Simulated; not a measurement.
# AlN (P6_3mc): relaxation for a chemical potential

Aim: the relaxed structure and energy per atom of AlN (P6_3mc), a reference for formation energies.

Main program and level: unnamed code; plane-wave PAW DFT, r2SCAN; relaxation of a reference phase for chemical potentials; PAW set soft_1.

**Measured values to reproduce.**

“Electronic structure and chemical bonding anisotropy investigation of wurtzite AlN” (2011, arxiv:1112.6088) quotes from earlier work for AlN, wurtzite (literature value): lattice constant a (a lattice parameter, reported experimental value) 3.111 Å [Literature experimental value cited in the paper's theory part].

## 1. The structure

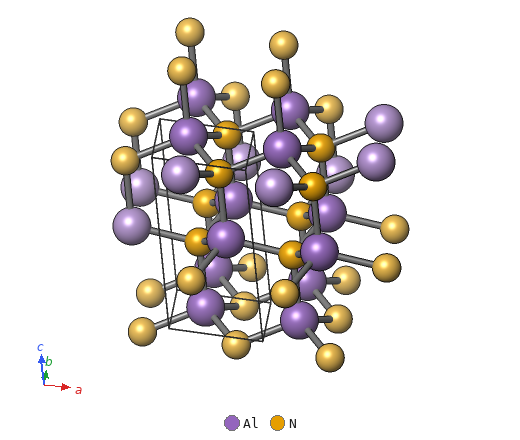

The starting structure, seen slightly off an axis (aluminium purple, nitrogen orange). 2×2×1 cells are drawn. Some periodic images of atoms are drawn too.

## 2. Reference phase

Cell and atoms are relaxed together, until forces and stress fall under their thresholds.

The input, r2scan/input.yaml:

```yaml
crystal:
  lattice:
    - [3.1285881, 0.0, 0.0]
    - [-1.5642941, 2.7094368, 0.0]
    - [0.0, 0.0, 5.016955]
  atoms:
    - { symbol: Al, position: [0.66666667, 0.33333333, 0.499287] }
    - { symbol: Al, position: [0.33333333, 0.66666667, 0.999287] }
    - { symbol: "N", position: [0.66666667, 0.33333333, 0.880713] }
    - { symbol: "N", position: [0.33333333, 0.66666667, 0.380713] }
basis:
  ecutwfc: 500
  xc_grid: 2
hamiltonian:
  xc: r2scan
  pseudopotentials: { kind: paw, paw: { folder: soft_1 } }
kpoints:
  mp_grid: { grid: [10, 10, 6] }
scf:
  occupations: { method: fermi_dirac, width: 0.01 }
  max_iter: 150
output:
  forces: true
  stress: true
relax:
  f_tol: 0.01
  max_steps: 60
  cell: {}
checkpoint:
  write: "../r2scan.run"
  compress: false
  write_wavefunctions: false
  write_every: 100000
```

Started as:

```console
$ dft run input.yaml --threads 4 --pin off --max-ram 6594MiB --backend cpu --events-out ev --progress --plain --runs-dir out
```

Numbers of over 12 decimals in the logs are rounded to 6 here.

The log of the run:

```text
[... repeated set-up lines and file paths are left out, and long positions are rounded to six places ...]
Engine: dft, aarch64-unknown-linux-gnu
Pseudopotentials: kind: paw
Pseudopotential: Al, paw, valence charge 3, recommended cutoff 500 eV (meta_gga), soft_1/Al.paw
Pseudopotential: N, paw, valence charge 5, recommended cutoff 500 eV (meta_gga), soft_1/N.paw
Functional definition: r2SCAN
  parameter k0 = 0.174
  parameter k1 = 0.065
  parameter a1 = 4.9479
  exchange = r2scan_x(k0 = k0, k1 = k1, a1 = a1)
  correlation = r2scan_c
Crystal: 4 atoms, lattice volume = 42.527 Å³
Basis set: ecut = 500 eV, 1087 PW (Γ), exchange–correlation on 48×48×80 points (8 copies of the dense FFT grid, shifted against one another)
Bands: 12, of which v1, the nominal top of the filled ones, is band 8 counted from 1 (7 counted from 0)
Symmetry: 12 space group operations
Space group: P63mc (ITA 186), of the structure as read, at distance tolerance 3.5e-5 Å
k-points: 56 of 600 (time reversal used)
Non-local potential: Al, projectors of the file, l = 0: 2, l = 1: 2, l = 2: 1
Non-local potential: N, projectors of the file, l = 0: 2, l = 1: 2, l = 2: 1
PAW form: soft (Blöchl's): semilocal exchange-correlation on the pseudo side does not see the compensation charge
PAW frozen core: Al, regenerated for the run's functional (the file was generated under x = pbe(κ = 0.804, μ = 0.219515), c = pbe(β = 0.066725))
PAW frozen core: N, regenerated for the run's functional (the file was generated under x = pbe(κ = 0.804, μ = 0.219515), c = pbe(β = 0.066725))
PAW one-centre angular grid: Al, 302 points (default); XC on 160 Gauss nodes
PAW one-centre angular grid: N, 302 points (default); XC on 160 Gauss nodes
Initial density: superposition of atomic densities (chi_scale 0.1, normalization cell, long waves kept (reshape's long-wave potential 0.00 eV rms))
Initial wavefunctions: pseudopotential atomic-orbital guess
Functional: x = r2scan, c = r2scan; τ floored in thin density (d = 2e-4 eV/Å³)
SCF iter   1: F=—  HF=-1858.952741 eV  |F-HF|=—  |Δ(HF+E_count)|=         —  Δρ=1.31e-1  dr2=9.16e0  dr2_τ=1.05e0  ethr=3.10e-3  ⟨swp⟩=6.1  Hψ=4359  notcnv=0
preconditioner: auto → none  [insulator: Δε(μ)=5.484 eV  Ē_g=15.019 eV  σ=0.010 eV  W_gap=1.00  n_scr=2 (ndim 8)  ℏωp=22.8 eV  f_vac=0.000  D(μ)=0.00/eV (n_scr^D=0)  ε∞_Penn≈3.3]
SCF iter   2: F=—  HF=-1857.014215 eV  |F-HF|=—  |Δ(HF+E_count)|=    1.94e0  Δρ=6.48e-2  dr2=8.97e-1  dr2_τ=4.06e-1  ethr=3.10e-3  ⟨swp⟩=3.4  Hψ=2193  notcnv=0
SCF iter   3: F=—  HF=-1856.951514 eV  |F-HF|=—  |Δ(HF+E_count)|=   6.27e-2  Δρ=2.37e-2  dr2=1.29e-1  dr2_τ=7.20e-3  ethr=3.10e-3  ⟨swp⟩=2.5  Hψ=1586  notcnv=0
SCF iter   4: F=—  HF=-1856.959911 eV  |F-HF|=—  |Δ(HF+E_count)|=   8.40e-3  Δρ=1.51e-3  dr2=8.86e-4  dr2_τ=4.58e-5  ethr=8.04e-4  ⟨swp⟩=2.8  Hψ=1306  notcnv=0
SCF iter   5: F=—  HF=-1856.959806 eV  |F-HF|=—  |Δ(HF+E_count)|=   1.05e-4  Δρ=3.74e-4  dr2=6.16e-5  dr2_τ=1.80e-6  ethr=5.54e-6  ⟨swp⟩=2.6  Hψ=1275  notcnv=0
SCF iter   6: F=—  HF=-1856.959793 eV  |F-HF|=—  |Δ(HF+E_count)|=   1.30e-5  Δρ=1.57e-5  dr2=6.42e-8  dr2_τ=8.53e-9  ethr=6.25e-10  ⟨swp⟩=3.6  Hψ=2943  notcnv=0
SCF iter   7: F=-1856.959793 eV  HF=-1856.959793 eV  |F-HF|=2.45e-9  |Δ(HF+E_count)|=   5.91e-8  Δρ=2.63e-6  dr2=1.78e-9  dr2_τ=1.61e-10  ethr=4.01e-10  ⟨swp⟩=2.0  Hψ=2311  notcnv=0
SCF 1 converged in 7 iterations: F = -1856.959793 eV  dr2 = 1.78e-9
  greatest PAW one-centre occupation: 0.796 electrons in one spin orbital (limit 2), on the N atom at site 3 (counted from 0), in its partial waves of l = 0
relax step   1: F+E_penalty+E_count = -1856.95979273 eV  Δ(F+E_penalty+E_count) = +0.000e0 eV  max|allowed force component| = 4.258e-3 eV/Å  Δτ_max = 0.0000 Å  P = -4.418 GPa  Ω = 42.527 Å³  (7 SCF iters, dr2 threshold 1.00e-7 eV, accepted)
[... the SCF cycles and remarks between the steps are left out from here to the last step ...]
relax step   2: F+E_penalty+E_count = -1856.96989684 eV  Δ(F+E_penalty+E_count) = -1.010e-2 eV  max|allowed force component| = 6.256e-5 eV/Å  Δτ_max = 0.0001 Å  P = -2.143 GPa  Ω = 42.041 Å³  energy of the carried Pulay correction = +1.147e-4 eV  (5 SCF iters, dr2 threshold 4.00e-7 eV, accepted)
relax step   3: F+E_penalty+E_count = -1856.97293368 eV  Δ(F+E_penalty+E_count) = -3.037e-3 eV  max|allowed force component| = 2.535e-3 eV/Å  Δτ_max = 0.0002 Å  P = +0.069 GPa  Ω = 41.592 Å³  energy of the carried Pulay correction = +2.216e-4 eV  (5 SCF iters, dr2 threshold 4.00e-7 eV, accepted)
relax step   4: F+E_penalty+E_count = -1856.97293356 eV  Δ(F+E_penalty+E_count) = +1.133e-7 eV  max|allowed force component| = 1.323e-3 eV/Å  Δτ_max = 0.0000 Å  P = -0.002 GPa  Ω = 41.606 Å³  energy of the carried Pulay correction = +2.183e-4 eV  (4 SCF iters, dr2 threshold 1.46e-8 eV, accepted)
Initial wavefunctions: pseudopotential atomic-orbital guess (no wavefunctions were taken with the density)
iter 1 solved again at ethr=1.54e-8 eV; its pass at ethr=3.10e-3 eV (dr2=2.47e-6 eV) is discarded
SCF iter   1: F=—  HF=-1856.972708 eV  |F-HF|=—  |Δ(HF+E_count)|=         —  Δρ=3.45e-5  dr2=4.71e-8  dr2_τ=2.25e-7  ethr=1.54e-8  ⟨swp⟩=3.0  Hψ=6512  notcnv=0
SCF iter   2: F=—  HF=-1856.972709 eV  |F-HF|=—  |Δ(HF+E_count)|=   1.29e-6  Δρ=1.74e-5  dr2=1.22e-8  dr2_τ=1.70e-8  ethr=2.95e-10  ⟨swp⟩=2.2  Hψ=1156  notcnv=0
SCF iter   3: F=—  HF=-1856.972709 eV  |F-HF|=—  |Δ(HF+E_count)|=   5.58e-8  Δρ=2.90e-6  dr2=2.79e-9  dr2_τ=4.26e-10  ethr=7.62e-11  ⟨swp⟩=2.0  Hψ=1120  notcnv=0
SCF iter   4: F=-1856.972709 eV  HF=-1856.972709 eV  |F-HF|=6.41e-11  |Δ(HF+E_count)|=  2.57e-10  Δρ=5.16e-7  dr2=2.40e-11  dr2_τ=1.28e-11  ethr=1.00e-12  ⟨swp⟩=3.0  Hψ=2786  notcnv=0
SCF 5 converged in 4 iterations: F = -1856.972709 eV  dr2 = 2.40e-11
relax step   5: F+E_penalty+E_count = -1856.97270898 eV  Δ(F+E_penalty+E_count) = +2.246e-4 eV  max|allowed force component| = 1.336e-3 eV/Å  Δτ_max = 0.0000 Å  P = +0.004 GPa  Ω = 41.606 Å³  stress off target by 7.96e-3 GPa  SCF on the basis re-selected at this cell (its energy is not comparable with the rows above)  (4 SCF iters)
basis re-selected at this cell: Δ(F+E_penalty+E_count) = +2.246e-4 eV, ΔP = +0.005 GPa vs the last step (what re-selecting the basis moved, of the pressure what is left beyond the Pulay correction that the steps carried, after the strain that the cell walked [...]
SCF converged after 4 iterations
Free energy (F): -1856.972709 eV
Harris-Foulkes:  -1856.972709 eV  (|F-HF|=6.41e-11)
Internal energy: -1856.972709 eV  (E = F + TS)
E sigma→0 (E₀):  -1856.972709 eV
Fermi energy:    9.359894 eV
--- Per-component energies (eV) ---
  E_band       = 23.045647
  E_kinetic    = 315.741450
  E_local      = -421.540064  (includes V_loc(G=0)·N_el)
  E_nonlocal   = 87.130116
  E_hartree    = 157.113542
  E_xc         = -192.672080
  E_vxc        = -235.884168  (∫ρ·V_xc dr)
  E_paw        = -1209.960141  (= ΣΔE_a)
  E_vpaw       = -49.210807  (= ΣTr[D̂ρ^β])
  E_aug_tail   = 0.000027  (compensation charges beyond the density's cutoff)
  E_vtau       = 12.581971  (kinetic-family band-sum trace: ∫τ·v_τ [+ j·A + Jᵃ·Aᵃ] dr)
  E_ewald      = -592.606214
  E_core_change = -0.179346  (= ΣΔE_core)
  E_smearing   = -0.000000  (= −TS)
  E_closure    = -0.000000  (closes the sum)
  Σ components = -1856.972709   (vs F -1856.972709, Δ=0.00e0)
--- Forces (eV/Å), atoms counted from 1 ---
  atom   1  Al    -0.00000000    -0.00000000     0.00114214
  atom   2  Al     0.00000000     0.00000000     0.00114214
  atom   3  N      0.00000000     0.00000000     0.00381384
  atom   4  N      0.00000000    -0.00000000     0.00381384
  max |Σ_I F_I| component: 9.91e-3 eV/Å
--- Stress (GPa, compression-positive) ---
        0.001298       0.000000      -0.000000
        0.000000       0.001298      -0.000000
       -0.000000      -0.000000       0.007962
  P = ⅓ Tr σ = 0.0035 GPa (0.035 kbar)
--- Relaxed structure (4 steps of the walk, 4 accepted, 1 SCFs on fresh bases) ---
  F+E_penalty+E_count = -1856.97270898 eV   max|allowed force component| = 1.336e-3 eV/Å   (the final SCF, on the basis selected at the relaxed cell)
  cell:  # Å, volume = 41.6059 Å³
    - [3.106522, 2.8663907851265403e-8, 0]
    - [-1.553261, 2.690327, 0]
    - [0, 0, 4.978239]
  atoms:
    - { symbol: Al, position: [0.666667, 0.333333, 0.499203] }
    - { symbol: Al, position: [0.333333, 0.666667, 0.999203] }
    - { symbol: N, position: [0.666667, 0.333333, 0.880797] }
    - { symbol: N, position: [0.333333, 0.666667, 0.380797] }
```

It took 6.4 s on 4 threads of Arm Neoverse V1, shared host; peak memory 0.37 GiB.

Step by step:

```tsv
step	energy less that of the first step (eV)	largest force component (eV/Å)	pressure (GPa)	volume (Å³)
1	0.0000	0.0043	-4.42	42.53
2	-0.0101	0.0001	-2.14	42.04
3	-0.0131	0.0025	0.07	41.59
4	-0.0131	0.0013	0.00	41.61
5*	-0.0129	0.0013	0.00	41.61
```

Relaxation steps marked * repeat the geometry before them on a plane-wave basis chosen anew for their cell, so energy and pressure can jump there.

The run keeps the 12 symmetry operations that it works with, so distortions that break them were not tested.

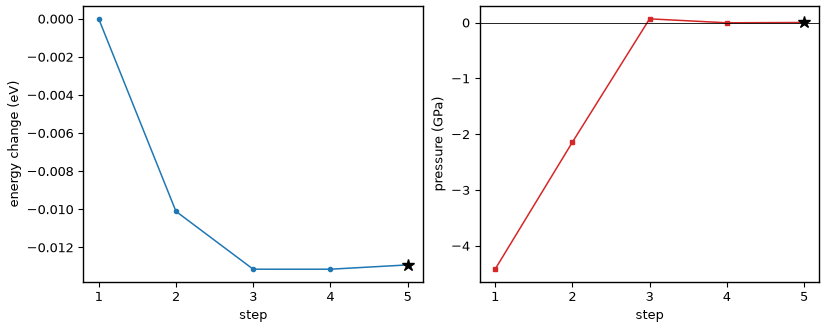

Energy and pressure along the relaxation. Stars mark steps on a basis chosen anew.

```tsv
conventional cell, symmetrised	before	after	change
a (Å)	3.129	3.107	-0.7 %
b (Å)	3.129	3.107	-0.7 %
c (Å)	5.017	4.978	-0.8 %
volume (Å³/atom)	10.63	10.40	-2.2 %
```

The relaxed structure:

```xyz
4
Lattice="3.1065 0.0000 0.0000 -1.5533 2.6903 0.0000 0.0000 0.0000 4.9782" Properties=species:S:1:pos:R:3 pbc="T T T"
Al    1.5533    0.8968    2.4852
Al    0.0000    1.7936    4.9743
N     1.5533    0.8968    4.3848
N     0.0000    1.7936    1.8957
```

This step gave:

| Quantity | Value |
| --- | --- |
| energy per atom on the program's zero | -464.2432 eV |

The relaxation ends with a largest force component of 0.0013 eV/Å and a pressure of 0.00 GPa.

## 3. Results

| Quantity | Value |
| --- | --- |
| formation energy from Al (fcc) and N (N2 molecule) | -1.627 eV/atom |
| volume per atom, start and end | 10.63 and 10.40 Å³ |
| cell vectors at the end, lengths | 3.107, 3.107, 4.978 Å |

**Reading.** The cell shrank by 2.2 % in volume. The energy per atom is on the program's own zero and has a meaning only in differences between runs alike.

Computed beside measured:

```
              quantity  measured          r2SCAN
lattice constant a (Å)     3.111  3.107 (-0.1 %)
```

Measured values from arxiv:1112.6088 (2011).

**Verdict.** The lattice constant a is off by -0.1 %: good agreement. The grades are ours: good and fair within 0.7 and 1.5 % for the lattice constant a. For lattice constants the calculation has a static lattice, without zero-point motion or thermal expansion.

[Logs are printed without paths, hosts, clocks, repeated set-up lines and the standing remarks that a program may print on its own settings, such as how far it seeks lower states.]

[Elemental Th, Pa, Ac and Ra were run at their measured lattice, without relaxation.]

[Hosts, paths, dates, database ids (printed as entryN), source tags and the programs' standing remarks are cut or masked in the printed files.]
